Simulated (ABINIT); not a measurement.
# KF (Pm-3m): G0W0 in ABINIT against the plane-wave cutoff, part 2 of 2

How does the gap of KF (Pm-3m) converge in the plane-wave cutoff?

ABINIT 10.8.3; LDA and many-body steps on it, plane waves. Known limits of the many-body steps: not at the basis limit; coarse k mesh.

So far. Step 5 (Empty states on the mesh, 4×4×4 mesh, 31 bands): On this mesh the gap is 5.936 eV. Step 6 (Screening, 4×4×4 mesh, 27 bands, screening to 106.1 eV): Local fields lower ε∞ by 8 %. On a Γ-centred mesh this coarse the value itself is usually too large, while a short band sum pulls it down.

## 8. Screening, 4×4×4 mesh, 27 bands, screening to 106.1 eV

This step: RPA screening on LDA, plane waves, norm-conserving pseudopotentials.

Input file run.abi:

```
acell 3*1.0 Angstrom
rprim 
  3.258955000000 0.000000000000 0.000000000000
  0.000000000000 3.258955000000 0.000000000000
  0.000000000000 0.000000000000 3.258955000000
ntypat 2
znucl 19 9
natom 2
typat 1 2
xred 
  0.000000000000 0.000000000000 0.000000000000
  0.500000000000 0.500000000000 0.500000000000
pp_dirpath "pseudos"
pseudos "K.upf, F.upf"
ecut 29
ngkpt 4 4 4
nshiftk 1
shiftk 0 0 0
kptopt 1
chksymbreak 0
istwfk *1
occopt 1
irdwfk 1
optdriver 3
nband 27
ecuteps 3.9
inclvkb 2
awtr 1
symchi 1
indata_prefix "in"
outdata_prefix "out"
tmpdata_prefix "tmp"
```

On the command line:

```console
> OMP_NUM_THREADS=1 mpirun -n 4 abinit run.abi > log
```

Numbers of over 12 decimals in the logs are rounded to 6 here.

What it wrote:

```text
.Version 10.8.3 of ABINIT. v10.8.2 released Aug 2026.

 Symmetries : space group Pm -3 m (#221); Bravais cP (primitive cubic)
[... echo of the input left out ...]
== DATASET  1 ==================================================================
-   mpi_nproc: 4, omp_nthreads: 1 (-1 if OMP is not activated)

--- !DatasetInfo
iteration_state: {dtset: 1, }
dimensions: {natom: 2, nkpt: 10, mband: 27, nsppol: 1, nspinor: 1, nspden: 1, mpw: 1763, }
cutoff_energies: {ecut:  29.0, pawecutdg:  -1.0, }
electrons: {nelect:   1.60000000E+01, charge:   0.00000000E+00, occopt:   1.00000000E+00, tsmear:   1.00000000E-02, }

 SCREENING: Calculation of the susceptibility and dielectric matrices

 Based on a program developped by R.W. Godby, V. Olevano, G. Onida, and L. Reining.
 Incorporated in ABINIT by V. Olevano, G.-M. Rignanese, and M. Torrent.
.Using double precision arithmetic ; gwpc =  8

[... cell and pseudopotentials left out ...]
--------------------------------------------------------------------------------

 ==== K-mesh for the wavefunctions ====
 Number of points in the irreducible wedge :    10
[... list of points left out ...]
 Together with 48 symmetry operations and time-reversal symmetry
 yields    64 points in the full Brillouin Zone.

 ==== Q-mesh for the screening function ====
 Number of points in the irreducible wedge :    10
[... list of points left out ...]
 Together with 48 symmetry operations and time-reversal symmetry
 yields    64 points in the full Brillouin Zone.

 setmesh: FFT mesh size selected  =    20x   20x   20
          total number of points  =         8000

 vcoul_init : cutoff-mode = AUXILIARY_FUNCTION
 q-points for optical limit:   1
     1)      0.000010    0.000020    0.000030

- screening: taking advantage of time-reversal symmetry
- Maximum band index for partially occupied states nbvw = 8
- Remaining bands to be divided among processors   nbcw = 19
- Number of bands treated by each node ~4

 Number of electrons calculated from density =   16.0000; Expected =   16.0000
 average of density, n =  0.068500
 r_s =    1.5161
 omega_plasma =   25.2464 [eV]

 calculating chi0 at frequencies [eV] :
  1    0.000000E+00    0.000000E+00
  2    0.000000E+00    2.524642E+01

--------------------------------------------------------------------------------
  q-point number  1        q = ( 0.000000, 0.000000, 0.000000) [r.l.u.]
--------------------------------------------------------------------------------
[... chi0 elements left out ...]
 For q-point:  0.000010 0.000020 0.000030
  dielectric constant =   2.0842
  dielectric constant without local fields =   2.2764

  Average fulfillment of the sum rule on Im[epsilon] for q-point    1 :     31.10  [%]
[... wings left out ...]
  q-point number  2        q = ( 0.250000, 0.000000, 0.000000) [r.l.u.]
--------------------------------------------------------------------------------
[... chi0 elements left out ...]
  Average fulfillment of the sum rule on Im[epsilon] for q-point    2 :     51.41  [%]

 [... 8 further q-points ...]
```

Elapsed: 2.6 s, on 4 MPI ranks of Arm Neoverse V2, shared host; peak memory 0.09 GiB; 10 s of CPU time.

Numbers from this step:

```
ε∞ with local fields, on this mesh, along the program's q direction : 2.084
the same without local fields                                       : 2.276
plasma frequency                                                    : 25.25 eV
plane waves in the screening matrix                                 : 81
```

## 9. 29 Ha

The self-energy is evaluated for the states that the input lists, and the levels follow from it, in one-shot runs by the linearised quasiparticle equation.

This step: G0W0 on LDA, plane waves, norm-conserving pseudopotentials.

run.abi: that of step 8 with these lines changed.

```diff
@@ -23,8 +23,17 @@
 irdwfk 1
-optdriver 3
+optdriver 4
 nband 27
+gwcalctyp 0
+ecutsigx 29
+symsigma 1
+nkptgw 2
+kptgw 
+  0.5000000000 0.5000000000 0.0000000000
+  0.0000000000 0.0000000000 0.0000000000
+bdgw 
+  6 10
+  6 11
 ecuteps 3.9
-inclvkb 2
-awtr 1
-symchi 1
+irdscr 1
+ppmodel 1
 indata_prefix "in"
```

What it wrote:

```text
.Version 10.8.3 of ABINIT. v10.8.2 released Aug 2026.

 Symmetries : space group Pm -3 m (#221); Bravais cP (primitive cubic)
[... echo of the input left out ...]
== DATASET  1 ==================================================================
-   mpi_nproc: 4, omp_nthreads: 1 (-1 if OMP is not activated)

--- !DatasetInfo
iteration_state: {dtset: 1, }
dimensions: {natom: 2, nkpt: 10, mband: 27, nsppol: 1, nspinor: 1, nspden: 1, mpw: 1763, }
cutoff_energies: {ecut:  29.0, pawecutdg:  -1.0, }
electrons: {nelect:   1.60000000E+01, charge:   0.00000000E+00, occopt:   1.00000000E+00, tsmear:   1.00000000E-02, }

 SIGMA: Calculation of the GW corrections

 Based on a program developped by R.W. Godby, V. Olevano, G. Onida, and L. Reining.
 Incorporated in ABINIT by V. Olevano, G.-M. Rignanese, and M. Torrent.
.Using double precision arithmetic ; gwpc =  8

[... cell and pseudopotentials left out ...]
--------------------------------------------------------------------------------

 ==== K-mesh for the wavefunctions ====
 Number of points in the irreducible wedge :    10
[... list of points left out ...]
 Together with 48 symmetry operations and time-reversal symmetry
 yields    64 points in the full Brillouin Zone.

 ==== Q-mesh for screening function ====
 Number of points in the irreducible wedge :    10
[... list of points left out ...]
 Together with 48 symmetry operations and time-reversal symmetry
 yields    64 points in the full Brillouin Zone.

 vcoul_init : cutoff-mode = AUXILIARY_FUNCTION
 q-points for optical limit:   1
     1)      0.000010    0.000020    0.000030
 setmesh: FFT mesh size selected  =    30x   30x   30
          total number of points  =        27000

 Number of electrons calculated from density =   16.0000; Expected =   16.0000
[...]
number of omega for Sigma on real axis              0
 max omega for Sigma on real axis  [eV]           0.00
 zcut for avoiding poles [eV]                     0.10

 EPSILON^-1 parameters (SCR file):
 dimension of the eps^-1 matrix on file             81
 dimension of the eps^-1 matrix used                81
 number of plane-waves for wavefunctions          1743
 number of bands                                    27
 number of q-points in IBZ                          10
 number of frequencies                               2
 number of real frequencies                          1
 number of imag frequencies                          1

 matrix elements of self-energy operator (all in [eV])

 Perturbative Calculation

--- !SelfEnergy_ee
iteration_state: {dtset: 1, }
kpoint     : [   0.500,    0.500,    0.000, ]
spin       : 1
KS_gap     :    8.301
QP_gap     :   13.295
Delta_QP_KS:    4.993
data: !SigmaeeData |
     Band     E0 <VxcDFT>   SigX SigC(E0)      Z dSigC/dE  Sig(E)    E-E0       E
        6   0.138 -20.656 -28.363   5.025   0.808  -0.238 -22.823  -2.167  -2.029
        7   0.138 -20.656 -28.363   5.025   0.808  -0.238 -22.823  -2.167  -2.029
        8   0.757 -21.856 -29.644   5.259   0.806  -0.241 -23.894  -2.038  -1.281
[...]
--- !SelfEnergy_ee
iteration_state: {dtset: 1, }
kpoint     : [   0.000,    0.000,    0.000, ]
spin       : 1
KS_gap     :    5.989
QP_gap     :   10.141
Delta_QP_KS:    4.152
data: !SigmaeeData |
     Band     E0 <VxcDFT>   SigX SigC(E0)      Z dSigC/dE  Sig(E)    E-E0       E
[...]
10   8.886 -10.756  -4.747  -2.547   0.891  -0.122  -7.671   3.085  11.971
       11   8.886 -10.756  -4.747  -2.547   0.891  -0.122  -7.671   3.085  11.971

== END DATASET(S) ==============================================================
================================================================================

 -outvars: echo values of variables after computation  --------
           etotal      0.0000000000E+00
            nband          27
             nkpt          10
          spgroup         221
 [... the other variables as echoed above ...]

 Calculation completed.
```

Run time: 2.2 s. Hardware: 4 MPI ranks; peak memory 0.1 GiB.

Numbers from this step:

```yaml
g0w0_gap_on_the_points_computed: 10.08 eV
starting_gap_on_the_mesh: 5.941 eV
k_of_the_valence_top: 0.5, 0.5, 0
k_of_the_conduction_bottom: 0, 0, 0
z_at_the_valence_top: 0.806
z_at_the_conduction_bottom: 0.891
least_direct_g0w0_gap_on_the_computed_points: 10.14 eV
```

The gap on the mesh goes from 5.94 eV to 10.08 eV, a correction of +4.14 eV.

## 10. Screening, 4×4×4 mesh, 27 bands, screening to 106.1 eV

This step: RPA screening on LDA, plane waves, norm-conserving pseudopotentials.

run.abi: that of step 9 with these lines changed.

```diff
@@ -14,3 +14,3 @@
 pseudos "K.upf, F.upf"
-ecut 29
+ecut 36
 ngkpt 4 4 4
@@ -23,17 +23,8 @@
 irdwfk 1
-optdriver 4
+optdriver 3
 nband 27
-gwcalctyp 0
-ecutsigx 29
-symsigma 1
-nkptgw 2
-kptgw 
-  0.5000000000 0.5000000000 0.0000000000
-  0.0000000000 0.0000000000 0.0000000000
-bdgw 
-  6 10
-  6 11
 ecuteps 3.9
-irdscr 1
-ppmodel 1
+inclvkb 2
+awtr 1
+symchi 1
 indata_prefix "in"
```

What it wrote:

```text
.Version 10.8.3 of ABINIT. v10.8.2 released Aug 2026.

 Symmetries : space group Pm -3 m (#221); Bravais cP (primitive cubic)
[... echo of the input left out ...]
== DATASET  1 ==================================================================
-   mpi_nproc: 4, omp_nthreads: 1 (-1 if OMP is not activated)

--- !DatasetInfo
iteration_state: {dtset: 1, }
dimensions: {natom: 2, nkpt: 10, mband: 27, nsppol: 1, nspinor: 1, nspden: 1, mpw: 2469, }
cutoff_energies: {ecut:  36.0, pawecutdg:  -1.0, }
[...]
--------------------------------------------------------------------------------
[... chi0 elements left out ...]
 For q-point:  0.000010 0.000020 0.000030
  dielectric constant =   2.0838
  dielectric constant without local fields =   2.2758

  Average fulfillment of the sum rule on Im[epsilon] for q-point    1 :     31.08  [%]
[... wings left out ...]
  q-point number  2        q = ( 0.250000, 0.000000, 0.000000) [r.l.u.]
--------------------------------------------------------------------------------
[... chi0 elements left out ...]
  Average fulfillment of the sum rule on Im[epsilon] for q-point    2 :     51.37  [%]

 [... 8 further q-points ...]
```

Run time: 4 s. Hardware: 4 MPI ranks; peak memory 0.43 GiB.

This step gave:

| Item | Value |
| --- | --- |
| ε∞ with local fields, on this mesh, along the program's q direction | 2.084 |
| the same without local fields | 2.276 |
| plasma frequency | 25.25 eV |
| plane waves in the screening matrix | 81 |

## 11. 36 Ha

This step: G0W0 on LDA, plane waves, norm-conserving pseudopotentials.

run.abi: that of step 10 with these lines changed.

```diff
@@ -23,8 +23,17 @@
 irdwfk 1
-optdriver 3
+optdriver 4
 nband 27
+gwcalctyp 0
+ecutsigx 36
+symsigma 1
+nkptgw 2
+kptgw 
+  0.5000000000 0.5000000000 0.0000000000
+  0.0000000000 0.0000000000 0.0000000000
+bdgw 
+  6 10
+  6 11
 ecuteps 3.9
-inclvkb 2
-awtr 1
-symchi 1
+irdscr 1
+ppmodel 1
 indata_prefix "in"
```

What it wrote:

```text
.Version 10.8.3 of ABINIT. v10.8.2 released Aug 2026.

 Symmetries : space group Pm -3 m (#221); Bravais cP (primitive cubic)
[... echo of the input left out ...]
== DATASET  1 ==================================================================
-   mpi_nproc: 4, omp_nthreads: 1 (-1 if OMP is not activated)

--- !DatasetInfo
iteration_state: {dtset: 1, }
dimensions: {natom: 2, nkpt: 10, mband: 27, nsppol: 1, nspinor: 1, nspden: 1, mpw: 2469, }
cutoff_energies: {ecut:  36.0, pawecutdg:  -1.0, }
[...]
Band     E0 <VxcDFT>   SigX SigC(E0)      Z dSigC/dE  Sig(E)    E-E0       E
[...]
10   8.882 -10.760  -4.750  -2.547   0.891  -0.122  -7.674   3.085  11.968
       11   8.882 -10.760  -4.750  -2.547   0.891  -0.122  -7.674   3.085  11.968

== END DATASET(S) ==============================================================
================================================================================

 -outvars: echo values of variables after computation  --------
           etotal      0.0000000000E+00
            nband          27
             nkpt          10
          spgroup         221
 [... the other variables as echoed above ...]

 Calculation completed.
```

Wall time 2.5 s (4 MPI ranks); peak memory 0.13 GiB.

This step gave:

```yaml
g0w0_gap_on_the_points_computed: 10.09 eV
starting_gap_on_the_mesh: 5.937 eV
k_of_the_valence_top: 0.5, 0.5, 0
k_of_the_conduction_bottom: 0, 0, 0
least_direct_g0w0_gap_on_the_computed_points: 10.15 eV
```

Against the run before, the gap moves by +0.008 eV.

## 12. Screening, 4×4×4 mesh, 27 bands, screening to 106.1 eV

This step: RPA screening on LDA, plane waves, norm-conserving pseudopotentials.

run.abi: that of step 11 with these lines changed.

```diff
@@ -14,3 +14,3 @@
 pseudos "K.upf, F.upf"
-ecut 36
+ecut 45
 ngkpt 4 4 4
@@ -23,17 +23,8 @@
 irdwfk 1
-optdriver 4
+optdriver 3
 nband 27
-gwcalctyp 0
-ecutsigx 36
-symsigma 1
-nkptgw 2
-kptgw 
-  0.5000000000 0.5000000000 0.0000000000
-  0.0000000000 0.0000000000 0.0000000000
-bdgw 
-  6 10
-  6 11
 ecuteps 3.9
-irdscr 1
-ppmodel 1
+inclvkb 2
+awtr 1
+symchi 1
 indata_prefix "in"
```

What it wrote:

```text
.Version 10.8.3 of ABINIT. v10.8.2 released Aug 2026.

 Symmetries : space group Pm -3 m (#221); Bravais cP (primitive cubic)
[... echo of the input left out ...]
== DATASET  1 ==================================================================
-   mpi_nproc: 4, omp_nthreads: 1 (-1 if OMP is not activated)

--- !DatasetInfo
iteration_state: {dtset: 1, }
dimensions: {natom: 2, nkpt: 10, mband: 27, nsppol: 1, nspinor: 1, nspden: 1, mpw: 3407, }
cutoff_energies: {ecut:  45.0, pawecutdg:  -1.0, }
[...]
--------------------------------------------------------------------------------
[... chi0 elements left out ...]
 For q-point:  0.000010 0.000020 0.000030
  dielectric constant =   2.0839
  dielectric constant without local fields =   2.2759

  Average fulfillment of the sum rule on Im[epsilon] for q-point    1 :     31.08  [%]
[... wings left out ...]
  q-point number  2        q = ( 0.250000, 0.000000, 0.000000) [r.l.u.]
--------------------------------------------------------------------------------
[... chi0 elements left out ...]
  Average fulfillment of the sum rule on Im[epsilon] for q-point    2 :     51.37  [%]

 [... 8 further q-points ...]
```

The job ended after 4.1 s (4 MPI ranks; peak memory 0.46 GiB).

This step gave:

* ε∞ with local fields, on this mesh, along the program's q direction: 2.084
* the same without local fields: 2.276
* plasma frequency: 25.25 eV
* plane waves in the screening matrix: 81

## 13. 45 Ha

This step: G0W0 on LDA, plane waves, norm-conserving pseudopotentials.

run.abi: that of step 12 with these lines changed.

```diff
@@ -23,8 +23,17 @@
 irdwfk 1
-optdriver 3
+optdriver 4
 nband 27
+gwcalctyp 0
+ecutsigx 45
+symsigma 1
+nkptgw 2
+kptgw 
+  0.5000000000 0.5000000000 0.0000000000
+  0.0000000000 0.0000000000 0.0000000000
+bdgw 
+  6 10
+  6 11
 ecuteps 3.9
-inclvkb 2
-awtr 1
-symchi 1
+irdscr 1
+ppmodel 1
 indata_prefix "in"
```

What it wrote:

```text
.Version 10.8.3 of ABINIT. v10.8.2 released Aug 2026.

 Symmetries : space group Pm -3 m (#221); Bravais cP (primitive cubic)
[... echo of the input left out ...]
== DATASET  1 ==================================================================
-   mpi_nproc: 4, omp_nthreads: 1 (-1 if OMP is not activated)

--- !DatasetInfo
iteration_state: {dtset: 1, }
dimensions: {natom: 2, nkpt: 10, mband: 27, nsppol: 1, nspinor: 1, nspden: 1, mpw: 3407, }
cutoff_energies: {ecut:  45.0, pawecutdg:  -1.0, }
[...]
Band     E0 <VxcDFT>   SigX SigC(E0)      Z dSigC/dE  Sig(E)    E-E0       E
[...]
10   8.882 -10.760  -4.750  -2.547   0.891  -0.122  -7.674   3.085  11.967
       11   8.882 -10.760  -4.750  -2.547   0.891  -0.122  -7.674   3.085  11.967

== END DATASET(S) ==============================================================
================================================================================

 -outvars: echo values of variables after computation  --------
           etotal      0.0000000000E+00
            nband          27
             nkpt          10
          spgroup         221
 [... the other variables as echoed above ...]

 Calculation completed.
```

Run time: 2.6 s. Hardware: 4 MPI ranks; peak memory 0.16 GiB.

This step gave:

```yaml
g0w0_gap_on_the_points_computed: 10.10 eV
starting_gap_on_the_mesh: 5.936 eV
k_of_the_valence_top: 0.5, 0.5, 0
k_of_the_conduction_bottom: 0, 0, 0
least_direct_g0w0_gap_on_the_computed_points: 10.15 eV
```

Against the run before, the gap moves by +0.005 eV.

## 14. Side by side

Times are wall times on 4 MPI ranks of Arm Neoverse V2, shared host, good to a factor of about two. A run's time includes the screening step that it read.

```
  run   mesh  bands  screening cutoff (eV)  DFT gap (eV)  gap on the mesh (eV)  direct (eV)  ε∞ used   time
22 Ha  4×4×4     27                  106.1         5.886                10.014       10.126     2.09  4.9 s
29 Ha  4×4×4     27                  106.1         5.941                10.084       10.141     2.08  4.8 s
36 Ha  4×4×4     27                  106.1         5.937                10.092       10.151     2.08  6.5 s
45 Ha  4×4×4     27                  106.1         5.936                10.097       10.155     2.08  6.8 s
```

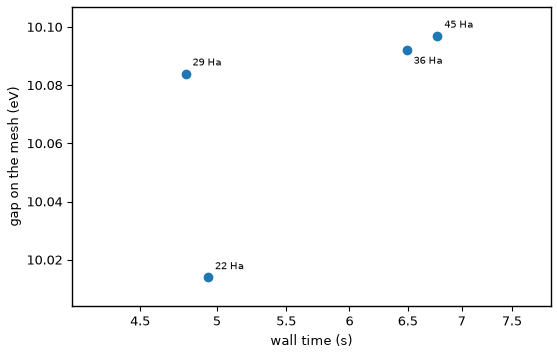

Result against wall time.

## 15. Outcome

| Quantity | Value |
| --- | --- |
| 22 Ha | 10.014 eV |
| 29 Ha | 10.084 eV |
| 36 Ha | 10.092 eV |
| 45 Ha | 10.097 eV |
| known limits | not at the basis limit; coarse k mesh |

What this shows: The setting moved: plane-wave cutoff. From 22 Ha to 45 Ha the gap moves by +0.08 eV. It holds to 0.03 eV from 29 Ha on. Bands and screening cutoff are coupled, so a series along one setting does not show full convergence. Bands and cutoff are finite, so the gap is not at the basis limit. The miss can reach some tenths of an eV and take either sign; the mesh is an error of its own. In the G0W0 runs levels were corrected at 2 k points alone, so a gap called «on the mesh» is the least over those, and an edge elsewhere would be missed. The 4×4×4 mesh is coarse for this cell, which bears on the long-range parts of exchange and screening.

[Paths, hosts, dates, memory and timing lines, banners, echoed tables and standing remarks are left out of the program output.]

[Logs are printed without paths, hosts, clocks, repeated set-up lines and the standing remarks that a program may print on its own settings, such as how far it seeks lower states.]

[Runs of the session that timed out or met a known fault of the program may be left out.]

[Hosts, paths, dates, database ids (printed as entryN), source tags and the programs' standing remarks are cut or masked in the printed files.]

[G0W0 gaps are taken among the corrected bands and points alone; a level outside them can change the order at an edge.]

[Where the unnamed code stands beside ABINIT at settings called matched, ABINIT's density can come from a denser mesh and the files from another edition; pairs whose starting gaps differed by over 0.03 eV were left out, so agreement reads better than it is.]
